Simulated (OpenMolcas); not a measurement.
**Mn³⁺ among point charges: CASSCF levels and susceptibility**

Aim: the splitting of the states of Mn³⁺ in the field of 6 point charges, its lowest levels with spin-orbit coupling and its magnetic susceptibility.

The numbers are computed with OpenMolcas 26.06 (state-averaged CASSCF, spin-orbit coupling by RASSI with atomic mean-field integrals), except any that are marked as measured or tabulated.

1 further run of the same task is left out (it didn't finish).

## 1. Starting point

- Species: Mn³⁺ (manganese, Z = 25, 22 electrons)
- Basis: ANO-RCC-VDZP [5s4p2d1f], 34 functions
- Scalar Hamiltonian: DKH2, point nucleus
- Inactive shells: 1s 2s 2p 3s 3p
- Active space: 4 electrons in 5 orbitals (3d)
- Some configurations of this space: 3d⁴
- Orbitals: optimised for each spin and parity, averaged over all roots

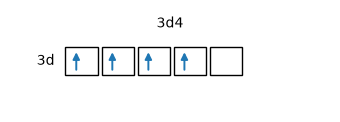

Occupation of the outer shells (arrows by Hund's rule).

The ion sits among 6 point charges of -2 e arranged as a trigonal prism (D3h), 1.58 Å from the ion, with a polar angle of 45.2° against the regular 49.1°. The active orbitals were held to one l.

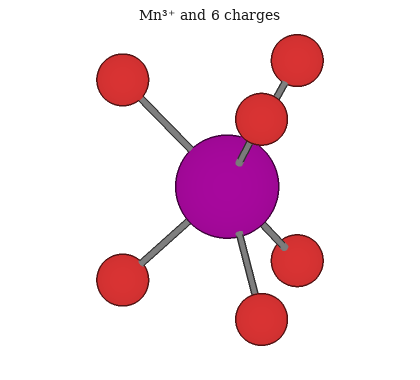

The ion and the point charges (red).

Each step is its own input file, run in one work folder so that later steps find the files of earlier ones. Labels, J, g values, rates, χT and fits are worked out afterwards by a script from the matrices that RASSI stores.

## 2. GATEWAY and SEWARD: basis and integrals

File a.inp:

```
&GATEWAY
Coord
1

Mn 0.0 0.0 0.0
Basis=ANO-RCC-VDZP
Group=NoSym
NoMove
AngMom=0.0 0.0 0.0
AMFI
XField
6 Angstrom 0
1.120578 0.000000 1.113870 -2.000000
-0.560289 0.970449 1.113870 -2.000000
-0.560289 -0.970449 1.113870 -2.000000
1.120578 0.000000 -1.113870 -2.000000
-0.560289 0.970449 -1.113870 -2.000000
-0.560289 -0.970449 -1.113870 -2.000000
&SEWARD
```

Launch:

```
$ OMP_NUM_THREADS=1 MOLCAS_MEM=1689 MOLCAS_PROJECT=a pymolcas a.inp > a.log
```

The log of the run:

```text
Basis set label: MN.ANO-RCC...5S4P2D1F.

      Electronic valence basis set:
      ------------------
      Associated Effective Charge  25.000000 au
      Associated Actual Charge     25.000000 au
      Nuclear Model: Point charge

      Shell  nPrim  nBasis  Cartesian Spherical Contaminant
         s      21       5        X
         p      15       4        X
         d      10       2                 X
         f       6       1                 X
                  Relativistic Douglas-Kroll-Hess integrals:
                    - DKH order of Hamiltonian: 2
                    - DKH order of Properties : 0
                  Atomic mean-field integrals
```

## 3. CASSCF: quintets, 5 roots

File a.inp:

```
&RASSCF
FileOrb=start.orb
Symmetry=1
Spin=5
nActEl=4 0 0
Inactive=9
Ras2=5
CIRoot=5 5 1
SDav=5
CIMx=300
Iter=120 100
PrWF=0.3
OrbListing=Nothing
MaxOrb=0
SupSym
1
10 10 11 12 13 14 23 24 25 26 27
>>> COPY $Project.JobIph JOB001
```

Launch:

```
$ OMP_NUM_THREADS=1 MOLCAS_MEM=1689 MOLCAS_PROJECT=a pymolcas a.inp > a.log
```

start.orb holds the contracted functions of the basis, ordered by shell, or the orbitals of the step before.

The log of the run:

```text
Wave function specifications:
      -----------------------------

      Number of closed shell electrons          18
      Number of electrons in active shells       4
      Max number of holes in RAS1 space          0
      Max nr of electrons in RAS3 space          0
      Number of inactive orbitals                9
      Number of active orbitals                  5
      Number of secondary orbitals              20
      Spin quantum number                      2.0
      State symmetry                             1
Orbital specifications:
      -----------------------

      Symmetry species                           1
                                                 a
      Frozen orbitals                            0
      Inactive orbitals                          9
      Active orbitals                            5
      RAS1 orbitals                              0
      RAS2 orbitals                              5
      RAS3 orbitals                              0
      Secondary orbitals                        20
      Deleted orbitals                           0
      Number of basis functions                 34
      Number of CSFs                             5
      Number of root(s) required                 5
      Iter CI   SX   CI       RASSCF       Energy    max ROT     max BLB   max BLB  Level Ln srch  Step   QN
          iter iter root      energy       change     param      element    value   shift minimum  type update
 Nr of preliminary CI iterations:   1
      Total energies have been shifted. Add                -1000.00 au
        1   1    7    0  -167.32574755    0.00E+00  -1.98E-01*   9  22 1 -3.91E-01*  0.00   0.00    SX    NO
        2   1    7    0  -167.45041279   -1.25E-01* -1.11E-01*   8  21 1  2.32E-01*  0.00   0.00    SX    NO
        3   1    7    0  -167.46414268   -1.37E-02* -7.85E-02    9  22 1 -1.28E-01*  0.00   0.00    SX    NO
        4   1    7    0  -167.47347242   -9.33E-03*  5.31E-02    8  21 1  9.46E-02*  0.00   0.00    SX    NO
        5   1    6    0  -167.47644763   -2.98E-03* -2.09E-02    9  22 1 -6.55E-02*  0.00   0.57    LS   YES
        6   1    5    0  -167.48058735   -4.14E-03* -3.19E-03   14  27 1  3.45E-03*  0.00   1.09    QN   YES
        7   1    5    0  -167.48062761   -4.03E-05*  5.65E-05    8  21 1  6.68E-04*  0.00   1.00    QN   YES
        8   1    4    0  -167.48062779   -1.79E-07*  8.16E-06    8  21 1  7.40E-05   0.00   1.13    QN   YES
        9   1    3    0  -167.48062779   -2.64E-09   2.09E-07    9  22 1 -1.75E-06   0.00   1.00    QN   YES
      Convergence after  9 iterations
       10   1    3    0  -167.48062779   -2.50E-12   2.09E-07    9  22 1 -2.73E-07   0.00   1.00    QN   YES
      Natural orbitals and occupation numbers for root  1
      sym 1:   1.000000   1.000000   1.000000   0.000000   1.000000
      Natural orbitals and occupation numbers for root  2
      sym 1:   1.000000  -0.000000   1.000000   1.000000   1.000000
      Natural orbitals and occupation numbers for root  3
      sym 1:   1.000000   1.000000  -0.000000   1.000000   1.000000
::    RASSCF root number  1 Total energy:  -1167.51542224
::    RASSCF root number  2 Total energy:  -1167.51542224
::    RASSCF root number  3 Total energy:  -1167.50298993
::    RASSCF root number  4 Total energy:  -1167.43465228
::    RASSCF root number  5 Total energy:  -1167.43465228
```

## 4. CASSCF: triplets, 45 roots

File a.inp:

```
&RASSCF
FileOrb=start.orb
Symmetry=1
Spin=3
nActEl=4 0 0
Inactive=9
Ras2=5
CIRoot=45 45 1
SDav=45
CIMx=300
Iter=120 100
PrWF=0.3
OrbListing=Nothing
MaxOrb=0
SupSym
1
10 10 11 12 13 14 23 24 25 26 27
>>> COPY $Project.JobIph JOB002
```

Launch:

```
$ OMP_NUM_THREADS=1 MOLCAS_MEM=1689 MOLCAS_PROJECT=a pymolcas a.inp > a.log
```

The log of the run:

```text
Wave function specifications:
      -----------------------------

      Number of closed shell electrons          18
      Number of electrons in active shells       4
      Max number of holes in RAS1 space          0
      Max nr of electrons in RAS3 space          0
      Number of inactive orbitals                9
      Number of active orbitals                  5
      Number of secondary orbitals              20
      Spin quantum number                      1.0
      State symmetry                             1
Orbital specifications:
      -----------------------

      Symmetry species                           1
                                                 a
      Frozen orbitals                            0
      Inactive orbitals                          9
      Active orbitals                            5
      RAS1 orbitals                              0
      RAS2 orbitals                              5
      RAS3 orbitals                              0
      Secondary orbitals                        20
      Deleted orbitals                           0
      Number of basis functions                 34
      Number of CSFs                            45
      Number of root(s) required                45
      Iter CI   SX   CI       RASSCF       Energy    max ROT     max BLB   max BLB  Level Ln srch  Step   QN
          iter iter root      energy       change     param      element    value   shift minimum  type update
 Nr of preliminary CI iterations:   1
      Total energies have been shifted. Add                -1000.00 au
        1   1    4    0  -167.31901235    0.00E+00  -2.41E-02   14  27 1 -1.76E-02*  0.00   0.00    SX    NO
        2   1    6    0  -167.31993449   -9.22E-04* -1.39E-02    7  21 1 -2.66E-02*  0.00   0.00    SX    NO
        3   1    6    0  -167.32016418   -2.30E-04* -1.10E-02    9  22 1  1.66E-02*  0.00   0.00    SX    NO
        4   1    6    0  -167.32027812   -1.14E-04* -8.14E-03    8  20 1 -1.28E-02*  0.00   0.00    SX    NO
        5   1    6    0  -167.32034514   -6.70E-05* -3.42E-03    8  20 1  9.50E-03*  0.00   0.57    LS   YES
        6   1    4    0  -167.32042683   -8.17E-05*  3.51E-05    9  22 1  1.52E-04*  0.00   1.01    QN   YES
        7   1    3    0  -167.32042684   -1.46E-08* -3.18E-07    9  22 1  3.33E-06   0.00   1.01    QN   YES
        8   1    2    0  -167.32042684   -1.36E-12   4.97E-08    9  22 1  3.44E-07   0.00   0.69    QN   YES
      Convergence after  8 iterations
        9   1    2    0  -167.32042684    1.14E-12   4.97E-08    7  18 1  1.76E-08   0.00   0.69    QN   YES
      Natural orbitals and occupation numbers for root  1
      sym 1:   0.954911   0.079794   0.999160   0.079794   1.886341
      Natural orbitals and occupation numbers for root  2
      sym 1:   1.886341   0.079794   0.999160   0.079794   0.954911
      Natural orbitals and occupation numbers for root  3
      sym 1:   1.258130   0.541702   0.400335   0.541702   1.258130
::    RASSCF root number  1 Total energy:  -1167.44498643
::    RASSCF root number  2 Total energy:  -1167.44498643
::    RASSCF root number  3 Total energy:  -1167.42249232
::    RASSCF root number  4 Total energy:  -1167.42249232
::    RASSCF root number  5 Total energy:  -1167.41551792
::    RASSCF root number  6 Total energy:  -1167.41551792
::    RASSCF root number  7 Total energy:  -1167.41385310
::    RASSCF root number  8 Total energy:  -1167.41385310
::    RASSCF root number  9 Total energy:  -1167.41324691
::    RASSCF root number 10 Total energy:  -1167.39930504
::    RASSCF root number 11 Total energy:  -1167.39930504
::    RASSCF root number 12 Total energy:  -1167.39261523
::    RASSCF root number 13 Total energy:  -1167.39261523
::    RASSCF root number 14 Total energy:  -1167.38874880
::    RASSCF root number 15 Total energy:  -1167.38874880
::    RASSCF root number 16 Total energy:  -1167.37552898
::    RASSCF root number 17 Total energy:  -1167.37529195
::    RASSCF root number 18 Total energy:  -1167.37529195
::    RASSCF root number 19 Total energy:  -1167.36996064
::    RASSCF root number 20 Total energy:  -1167.36996064
::    RASSCF root number 21 Total energy:  -1167.36012394
::    RASSCF root number 22 Total energy:  -1167.33918991
::    RASSCF root number 23 Total energy:  -1167.32814497
::    RASSCF root number 24 Total energy:  -1167.32814497
::    RASSCF root number 25 Total energy:  -1167.31625871
::    RASSCF root number 26 Total energy:  -1167.31625871
::    RASSCF root number 27 Total energy:  -1167.31504529
::    RASSCF root number 28 Total energy:  -1167.31504529
::    RASSCF root number 29 Total energy:  -1167.30746047
::    RASSCF root number 30 Total energy:  -1167.30746047
```

## 5. Reference wave functions, singlets, 50 roots

File a.inp:

```
&RASSCF
FileOrb=start.orb
Symmetry=1
Spin=1
nActEl=4 0 0
Inactive=9
Ras2=5
CIRoot=50 50 1
SDav=50
CIMx=300
Iter=120 100
PrWF=0.3
OrbListing=Nothing
MaxOrb=0
SupSym
1
10 10 11 12 13 14 23 24 25 26 27
>>> COPY $Project.JobIph JOB003
```

Launch:

```
$ OMP_NUM_THREADS=1 MOLCAS_MEM=1689 MOLCAS_PROJECT=a pymolcas a.inp > a.log
```

The log of the run:

```text
Wave function specifications:
      -----------------------------

      Number of closed shell electrons          18
      Number of electrons in active shells       4
      Max number of holes in RAS1 space          0
      Max nr of electrons in RAS3 space          0
      Number of inactive orbitals                9
      Number of active orbitals                  5
      Number of secondary orbitals              20
      Spin quantum number                      0.0
      State symmetry                             1
Orbital specifications:
      -----------------------

      Symmetry species                           1
                                                 a
      Frozen orbitals                            0
      Inactive orbitals                          9
      Active orbitals                            5
      RAS1 orbitals                              0
      RAS2 orbitals                              5
      RAS3 orbitals                              0
      Secondary orbitals                        20
      Deleted orbitals                           0
      Number of basis functions                 34
      Number of CSFs                            50
      Number of root(s) required                50
      Iter CI   SX   CI       RASSCF       Energy    max ROT     max BLB   max BLB  Level Ln srch  Step   QN
          iter iter root      energy       change     param      element    value   shift minimum  type update
 Nr of preliminary CI iterations:   1
      Total energies have been shifted. Add                -1000.00 au
        1   1    4    0  -167.24103370    0.00E+00   1.09E-02   14  27 1 -7.97E-03*  0.00   0.00    SX    NO
        2   1    6    0  -167.24126505   -2.31E-04*  6.51E-03    7  21 1 -1.33E-02*  0.00   0.00    SX    NO
        3   1    6    0  -167.24132013   -5.51E-05*  5.17E-03    9  22 1  8.33E-03*  0.00   0.00    SX    NO
        4   1    6    0  -167.24134886   -2.87E-05*  3.86E-03    7  21 1 -6.48E-03*  0.00   0.00    SX    NO
        5   1    6    0  -167.24136555   -1.67E-05*  1.64E-03    7  21 1  4.85E-03*  0.00   0.57    LS   YES
        6   1    4    0  -167.24138699   -2.14E-05* -1.05E-05    9  22 1  3.10E-05   0.00   1.01    QN   YES
        7   1    3    0  -167.24138699   -1.08E-09   2.97E-07    7  18 1  1.37E-06   0.00   1.01    QN   YES
      Convergence after  7 iterations
        8   1    3    0  -167.24138699   -4.09E-12   2.97E-07    8  17 1  2.14E-07   0.00   1.01    QN   YES
      Natural orbitals and occupation numbers for root  1
      sym 1:   1.072623   0.155802   1.307886   0.155802   1.307886
      Natural orbitals and occupation numbers for root  2
      sym 1:   1.860047   0.069983   0.999993   0.069983   0.999993
      Natural orbitals and occupation numbers for root  3
      sym 1:   1.860047   0.069983   0.999993   0.069983   0.999993
::    RASSCF root number  1 Total energy:  -1167.37807388
::    RASSCF root number  2 Total energy:  -1167.37042583
::    RASSCF root number  3 Total energy:  -1167.37042583
::    RASSCF root number  4 Total energy:  -1167.36831441
::    RASSCF root number  5 Total energy:  -1167.36831441
::    RASSCF root number  6 Total energy:  -1167.36022340
::    RASSCF root number  7 Total energy:  -1167.36022340
::    RASSCF root number  8 Total energy:  -1167.35753190
::    RASSCF root number  9 Total energy:  -1167.35753190
::    RASSCF root number 10 Total energy:  -1167.34727182
::    RASSCF root number 11 Total energy:  -1167.34727182
::    RASSCF root number 12 Total energy:  -1167.34522339
::    RASSCF root number 13 Total energy:  -1167.34522339
::    RASSCF root number 14 Total energy:  -1167.34487193
::    RASSCF root number 15 Total energy:  -1167.34487193
::    RASSCF root number 16 Total energy:  -1167.32071789
::    RASSCF root number 17 Total energy:  -1167.31909307
::    RASSCF root number 18 Total energy:  -1167.31909307
::    RASSCF root number 19 Total energy:  -1167.31373644
::    RASSCF root number 20 Total energy:  -1167.31373644
::    RASSCF root number 21 Total energy:  -1167.30868348
::    RASSCF root number 22 Total energy:  -1167.30280648
::    RASSCF root number 23 Total energy:  -1167.30280648
::    RASSCF root number 24 Total energy:  -1167.29659128
::    RASSCF root number 25 Total energy:  -1167.29659128
::    RASSCF root number 26 Total energy:  -1167.28583332
::    RASSCF root number 27 Total energy:  -1167.28583332
::    RASSCF root number 28 Total energy:  -1167.24331035
::    RASSCF root number 29 Total energy:  -1167.24331035
::    RASSCF root number 30 Total energy:  -1167.22898623
```

[end of part 1 of 2]

The OpenMolcas run behind this took 21 s (wall time) on one thread of Intel Xeon 6975P-C (Granite Rapids). The host was shared, so the time is rough.
